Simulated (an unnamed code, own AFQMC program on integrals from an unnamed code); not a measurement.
# GeH3F (triplet): AFQMC on the coupled-cluster ladder, cc-pVDZ

Aim: compute GeH3F (triplet) with auxiliary-field quantum Monte Carlo on the same integrals as coupled cluster, and set the energies side by side.

Program: unnamed code, Gaussian basis, and an in-house AFQMC program on its integrals; all values are calculated. Level of theory: cc-pVDZ, frozen cores. These are calculated values, not measurements.

Plan: PBE (unrestricted); r2SCAN (unrestricted); PBE0 (unrestricted); B3LYP (unrestricted); wB97M-V (unrestricted); B2PLYP (unrestricted); CCSD(T) on UHF; CCSD(T) on UHF; MP2 on UHF; Phaseless AFQMC, CISD trial on UHF; Phaseless AFQMC, single-determinant trial on UHF; Free-projection AFQMC, CISD trial on UHF.

## (1) What is computed

The geometry is a PBE0/def2-TZVP stationary point (not a proven minimum) of the parent state, kept for this charge and spin. No spin-orbit coupling is included. The filled d shell of Ge may be among the frozen orbitals whatever the setting's name suggests; the logs give the count.

5 atoms, charge 0, spin multiplicity 3.

Atoms are counted from 1 here; the program's logs count them from 0.

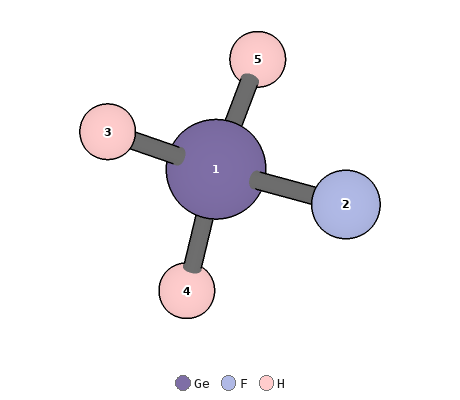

The structure; germanium purple, fluorine light blue, hydrogen pink; atoms are numbered from 1 in the order of the file.

## (2) PBE (unrestricted)

The input, in.yaml:

```yaml
crystal:
  periodic: [false, false, false]
  atoms:
    - {symbol: Ge, position_ang: [-0.335893, -0.002403, 0.001544]}
    - {symbol: F, position_ang: [1.406007, 0.010057, -0.006463]}
    - {symbol: H, position_ang: [-0.775318, 1.466462, 0.004484]}
    - {symbol: H, position_ang: [-0.753666, -0.742234, 1.277782]}
    - {symbol: H, position_ang: [-0.765397, -0.740640, -1.271719]}
basis:
  gaussian: {orbitals: cc-pVDZ}
magnetization: {spin_polarized: true, initial_magnetization: 2}
hamiltonian: {xc: {name: PBE}}
output: {orbitals: {seedname: orbitals}}
```

Command:

```console
> dft run in.yaml --threads 1 --pin off --events-out ev --progress --plain --max-ram 1843MiB
```

The program printed:

```text
Functional definition: PBE
  name "PBE"
  cite "Perdew, Burke & Ernzerhof, Phys. Rev. Lett. 77, 3865 (1996) doi:10.1103/PhysRevLett.77.3865"
  parent pbe
  parameter kappa = 0.804
  parameter beta = 0.06672455060314922
  exchange = pbe_x(kappa = kappa, mu = beta*pi^2/3)
  correlation = pbe_c(beta = beta)
685 factors; their error is unknown
mean field evaluation 1: about -59264.0239 eV, gradient 1.8e1 eV
mean field evaluation 2: about -59250.0222 eV, gradient 6.0e1 eV
mean field evaluation 4: about -59264.4680 eV, gradient 8.7e0 eV
mean field evaluation 8: about -59264.9515 eV, gradient 5.7e0 eV
mean field evaluation 16: about -59265.2284 eV, gradient 1.1e-2 eV
mean field evaluation 32: about -59265.2428 eV, gradient 5.1e-2 eV
mean field evaluation 64: about -59265.2095 eV, gradient 4.9e-2 eV
mean field evaluation 96: about -59264.4709 eV, gradient 1.5e0 eV
mean field -59265.22840918 eV, -2177.9569726226 hartree, gradient 2.1e-6 eV, S^2 2.002282; 8 other end points of the search recorded, 0 dependent functions left out
reference -59265.22844339 eV, -2177.9569738800 hartree; 23, 21 occupied and 33, 35 virtual orbitals, 685 factors
Total energy: -59265.22844339 eV, -2177.9569738800 hartree
```

It took 11 s on 1 thread of Arm Neoverse V1, shared host; peak memory 0.28 GiB.

From the report: ⟨S²⟩ of the determinant 2.002 (pure triplet: 2.00).

## (3) r2SCAN (unrestricted)

Edit in.yaml of step 2 so:

```diff
@@ -11,3 +11,2 @@
 magnetization: {spin_polarized: true, initial_magnetization: 2}
-hamiltonian: {xc: {name: PBE}}
-output: {orbitals: {seedname: orbitals}}
+hamiltonian: {xc: {name: r2SCAN}}
```

The command is unchanged.

The program printed (excerpt; [...] marks lines left out):

```text
Functional definition: r2SCAN
  name "r2SCAN"
  cite "Furness, Kaplan, Ning, Perdew & Sun, J. Phys. Chem. Lett. 11, 8208 (2020) doi:10.1021/acs.jpclett.0c02405"
  cite "Furness, Kaplan, Ning, Perdew & Sun, J. Phys. Chem. Lett. 11, 9248 (2020) doi:10.1021/acs.jpclett.0c03077"
  parent r2scan
[...]
685 factors; their error is unknown
[...]
mean field -59274.90020564 eV, -2178.3124045870 hartree, gradient 3.3e-6 eV, S^2 2.005718; 9 other end points of the search recorded, 0 dependent functions left out
reference -59274.90021667 eV, -2178.3124049923 hartree; 23, 21 occupied and 33, 35 virtual orbitals, 685 factors
Total energy: -59274.90021667 eV, -2178.3124049923 hartree
```

Wall time 25 s (1 thread of Arm Neoverse V1, shared host); peak memory 0.28 GiB.

From the report: ⟨S²⟩ of the determinant 2.006 (pure triplet: 2.00).

## (4) PBE0 (unrestricted)

Edit in.yaml of step 3 so:

```diff
@@ -11,2 +11,3 @@
 magnetization: {spin_polarized: true, initial_magnetization: 2}
-hamiltonian: {xc: {name: r2SCAN}}
+hamiltonian: {xc: {name: PBE0}}
+output: {orbitals: {seedname: orbitals}}
```

Launched as before.

The program printed (excerpt; [...] marks lines left out):

```text
Functional definition: PBE0
  name "PBE0"
  cite "Adamo & Barone, J. Chem. Phys. 110, 6158 (1999) doi:10.1063/1.478522"
  cite "Perdew, Burke & Ernzerhof, Phys. Rev. Lett. 77, 3865 (1996) doi:10.1103/PhysRevLett.77.3865"
  parent pbe
[...]
584 factors; integrals over basis functions are off by at most 9.2e-4 eV
[...]
mean field -59266.39469449 eV, -2177.9998328173 hartree, gradient 8.0e-6 eV, S^2 2.006583; 3 other end points of the search recorded, 0 dependent functions left out
reference -59266.39472012 eV, -2177.9998337591 hartree; 23, 21 occupied and 33, 35 virtual orbitals, 584 factors
Total energy: -59266.39472012 eV, -2177.9998337591 hartree
```

Run time: 6.5 s. Hardware: 1 thread of Arm Neoverse V1, shared host; peak memory 0.28 GiB.

From the report: ⟨S²⟩ of the determinant 2.007 (pure triplet: 2.00).

## (5) B3LYP (unrestricted)

Edit in.yaml of step 4 so:

```diff
@@ -11,3 +11,2 @@
 magnetization: {spin_polarized: true, initial_magnetization: 2}
-hamiltonian: {xc: {name: PBE0}}
-output: {orbitals: {seedname: orbitals}}
+hamiltonian: {xc: {name: B3LYP}}
```

Launched as before.

The program printed (excerpt; [...] marks lines left out):

```text
Functional definition: B3LYP
  name "B3LYP"
  cite "Stephens, Devlin, Chabalowski & Frisch, J. Phys. Chem. 98, 11623 (1994) doi:10.1021/j100096a001"
  cite "Becke, Phys. Rev. A 38, 3098 (1988) doi:10.1103/PhysRevA.38.3098"
  cite "Lee, Yang & Parr, Phys. Rev. B 37, 785 (1988) doi:10.1103/PhysRevB.37.785"
  cite "Vosko, Wilk & Nusair, Can. J. Phys. 58, 1200 (1980) doi:10.1139/p80-159"
[...]
584 factors; integrals over basis functions are off by at most 9.2e-4 eV
[...]
mean field -59277.54119711 eV, -2178.4094592331 hartree, gradient 1.8e-6 eV, S^2 2.006041; 6 other end points of the search recorded, 0 dependent functions left out
reference -59277.54141019 eV, -2178.4094670637 hartree; 23, 21 occupied and 33, 35 virtual orbitals, 584 factors
Total energy: -59277.54141019 eV, -2178.4094670637 hartree
```

Run time: 11 s. Hardware: 1 thread of Arm Neoverse V1, shared host; peak memory 0.28 GiB.

From the report: ⟨S²⟩ of the determinant 2.006 (pure triplet: 2.00).

## (6) wB97M-V (unrestricted)

Edit in.yaml of step 5 so:

```diff
@@ -11,2 +11,3 @@
 magnetization: {spin_polarized: true, initial_magnetization: 2}
-hamiltonian: {xc: {name: B3LYP}}
+hamiltonian: {xc: {name: wB97M-V}}
+output: {orbitals: {seedname: orbitals}}
```

The command is unchanged.

The program printed (excerpt; [...] marks lines left out):

```text
Functional definition: wB97M-V
  name "wB97M-V"
  cite "Mardirossian & Head-Gordon, J. Chem. Phys. 144, 214110 (2016) doi:10.1063/1.4952647"
  cite "Becke, J. Chem. Phys. 107, 8554 (1997) doi:10.1063/1.475007"
  cite "Vydrov & Van Voorhis, J. Chem. Phys. 133, 244103 (2010) doi:10.1063/1.3521275"
  # Of w^i u^j: cxij and so on, Table III.
[...]
  gx(w, u) = 1 - cx + cx01*u + cx10*w
  gss(w, u) = css00 + css04*u^4 + css10*w + css20*w^2 + css43*w^4*u^3
  gos(w, u) = cos00 + cos10*w + (cos20 + cos21*u)*w^2 + (cos60 + cos61*u)*w^6
[...]
      + integral(e_c_pw_mod_opposite_spin*gos(b97_w_opposite, b97_u_opposite)) + vv10(b, c)
584 factors; integrals over basis functions are off by at most 9.2e-4 eV
164 factors; integrals over basis functions are off by at most 4.1e-6 eV
[...]
mean field -59271.68047920 eV, -2178.1940818226 hartree, gradient 7.6e-7 eV, S^2 2.008024; 9 other end points of the search recorded, 0 dependent functions left out
reference -59271.68051440 eV, -2178.1940831161 hartree; 23, 21 occupied and 33, 35 virtual orbitals, 584 factors
Total energy: -59271.68051440 eV, -2178.1940831161 hartree
```

It took 52 s on 1 thread of Arm Neoverse V1, shared host; peak memory 0.28 GiB.

From the report: ⟨S²⟩ of the determinant 2.008 (pure triplet: 2.00).

## (7) B2PLYP (unrestricted)

Edit in.yaml of step 6 so:

```diff
@@ -11,3 +11,3 @@
 magnetization: {spin_polarized: true, initial_magnetization: 2}
-hamiltonian: {xc: {name: wB97M-V}}
-output: {orbitals: {seedname: orbitals}}
+hamiltonian: {xc: {name: B2PLYP}}
+correlation: {electrons: outside_noble_gas}
```

Same command.

The program printed (excerpt; [...] marks lines left out):

```text
Functional definition: B2PLYP
  name "B2PLYP"
  cite "Grimme, J. Chem. Phys. 124, 034108 (2006) doi:10.1063/1.2148954"
  cite "Becke, Phys. Rev. A 38, 3098 (1988) doi:10.1103/PhysRevA.38.3098"
  cite "Lee, Yang & Parr, Phys. Rev. B 37, 785 (1988) doi:10.1103/PhysRevB.37.785"
[...]
584 factors; integrals over basis functions are off by at most 9.2e-4 eV
[...]
mean field -59259.59933644 eV, -2177.7501080149 hartree, gradient 5.2e-8 eV, S^2 2.023129; 13 other end points of the search recorded, 0 dependent functions left out
15 core orbitals not correlated: weight in the atoms' cores, before any rotation towards them, 0.821 or more for the frozen orbitals, at most 0.182 for the correlated occupied ones
reference -59259.59947229 eV, -2177.7501130073 hartree; 8, 6 occupied and 33, 35 virtual orbitals, 584 factors
second order -10.45616736 eV of doubles, -0.00000000 eV of singles
Total energy: -59262.42263747 eV, -2177.8538624144 hartree
```

It took 22 s on 1 thread of Arm Neoverse V1, shared host; peak memory 0.28 GiB.

From the report: ⟨S²⟩ of the determinant 2.023 (pure triplet: 2.00).

## (8) CCSD(T) on UHF

Edit in.yaml of step 7 so:

```diff
@@ -11,3 +11,2 @@
 magnetization: {spin_polarized: true, initial_magnetization: 2}
-hamiltonian: {xc: {name: B2PLYP}}
-correlation: {electrons: outside_noble_gas}
+correlation: {method: ccsd_t, electrons: outside_noble_gas, hamiltonian_folder: ham}
```

The command is unchanged.

The program printed (excerpt; [...] marks lines left out):

```text
Functional definition: HF
  name "HF"
  cite "Fock, Z. Phys. 61, 126 (1930) doi:10.1007/BF01340294"
  parent pbe
[...]
584 factors; integrals over basis functions are off by at most 9.2e-4 eV
[...]
mean field -59218.57195471 eV, -2176.2423795458 hartree, gradient 9.2e-6 eV, S^2 2.010403; 25 other end points of the search recorded, 0 dependent functions left out
determinant -59218.57195471 eV, -2176.2423795458 hartree, with singles and doubles -59226.98073735 eV, -2176.5513966081 hartree
determinant -59218.57180155 eV, -2176.2423739174 hartree, with singles and doubles -59226.98007178 eV, -2176.5513721489 hartree
determinant -59218.45234607 eV, -2176.2379840094 hartree, with singles and doubles -59227.01728989 eV, -2176.5527398893 hartree
determinant -59218.39804798 eV, -2176.2359885915 hartree, with singles and doubles -59227.04219419 eV, -2176.5536551054 hartree
[...]
determinant -59218.45234607 eV, -2176.2379840094 hartree, with singles and doubles -59227.07477203 eV, -2176.5548523189 hartree
determinant -59218.39804798 eV, -2176.2359885915 hartree, with singles and doubles -59227.09046350 eV, -2176.5554289698 hartree
determinant -59218.14331241 eV, -2176.2266272317 hartree, with singles and doubles -59227.10451094 eV, -2176.5559452036 hartree
[...]
15 core orbitals not correlated: weight in the atoms' cores, before any rotation towards them, 0.625 or more for the frozen orbitals, at most 0.382 for the correlated occupied ones
reference -59218.14331241 eV, -2176.2266272317 hartree; 8, 6 occupied and 33, 35 virtual orbitals, 584 factors
second order -8.19047694 eV of doubles, -0.00000000 eV of singles
cycle   1  -8.27650975 eV  change   -9.0e-1 eV  update   8.4e-2
[...]
cycle  22  -8.96119489 eV  change   -1.1e-6 eV  update   3.9e-6
perturbative correction -0.26474602 eV, -0.0097292367 hartree
WARN: these amplitudes may be one of several solutions (largest doubles amplitude 0.06, level shift 4.75 eV)
Total energy: -59227.36925331 eV, -2176.5656743065 hartree
```

Run time: 48 s. Hardware: 1 thread of Arm Neoverse V1, shared host; peak memory 0.28 GiB.

From the report: ⟨S²⟩ of the determinant 2.047 (pure triplet: 2.00); correlation -9.2259 eV; T1 0.046; largest double amplitude 0.06. The report flags that the cluster equations may have other roots.

This run also writes the integrals to the folder ham.

## (9) CCSD(T) on UHF

Edit in.yaml of step 8 so:

```diff
@@ -9,4 +9,4 @@
 basis:
-  gaussian: {orbitals: cc-pVDZ}
+  gaussian: {orbitals: def2-TZVPP}
 magnetization: {spin_polarized: true, initial_magnetization: 2}
-correlation: {method: ccsd_t, electrons: outside_noble_gas, hamiltonian_folder: ham}
+correlation: {method: ccsd_t, electrons: outside_noble_gas}
```

The command is unchanged.

The program printed (excerpt; [...] marks lines left out):

```text
Functional definition: HF
  name "HF"
  cite "Fock, Z. Phys. 61, 126 (1930) doi:10.1007/BF01340294"
  parent pbe
[...]
750 factors; integrals over basis functions are off by at most 8.7e-4 eV
[...]
mean field -59220.93141743 eV, -2176.3290882016 hartree, gradient 5.7e-6 eV, S^2 2.012301; 22 other end points of the search recorded, 0 dependent functions left out
determinant -59220.93141743 eV, -2176.3290882016 hartree, with singles and doubles -59231.84876727 eV, -2176.7302934081 hartree
determinant -59220.84971090 eV, -2176.3260855420 hartree, with singles and doubles -59231.88551930 eV, -2176.7316440203 hartree
determinant -59220.72188574 eV, -2176.3213880539 hartree, with singles and doubles -59231.62277432 eV, -2176.7219883203 hartree
determinant -59220.72164791 eV, -2176.3213793140 hartree, with singles and doubles -59231.61629468 eV, -2176.7217501981 hartree
[...]
determinant -59220.72188574 eV, -2176.3213880539 hartree, with singles and doubles -59231.68210692 eV, -2176.7241687532 hartree
determinant -59220.72164791 eV, -2176.3213793140 hartree, with singles and doubles -59231.67963542 eV, -2176.7240779274 hartree
determinant -59220.43616449 eV, -2176.3108879918 hartree, with singles and doubles -59231.82147323 eV, -2176.7292903705 hartree
15 core orbitals not correlated: weight in the atoms' cores, before any rotation towards them, 0.954 or more for the frozen orbitals, at most 0.054 for the correlated occupied ones
reference -59220.84971090 eV, -2176.3260855420 hartree; 8, 6 occupied and 98, 100 virtual orbitals, 750 factors
second order -10.36923321 eV of doubles, -0.00000000 eV of singles
cycle   1  -11.00793130 eV  change   -1.2e-5 eV  update   8.8e-6
cycle   2  -11.00792964 eV  change    1.7e-6 eV  update   3.3e-6
perturbative correction -0.42571447 eV, -0.0156447184 hartree
Total energy: -59232.28335502 eV, -2176.7462642133 hartree
```

Run time: 5 min. Hardware: 1 thread of Arm Neoverse V1, shared host; peak memory 0.94 GiB.

From the report: ⟨S²⟩ of the determinant 2.052 (pure triplet: 2.00); correlation -11.4336 eV; T1 0.052; largest double amplitude 0.06.

(Part 1 of 2 ends here.)
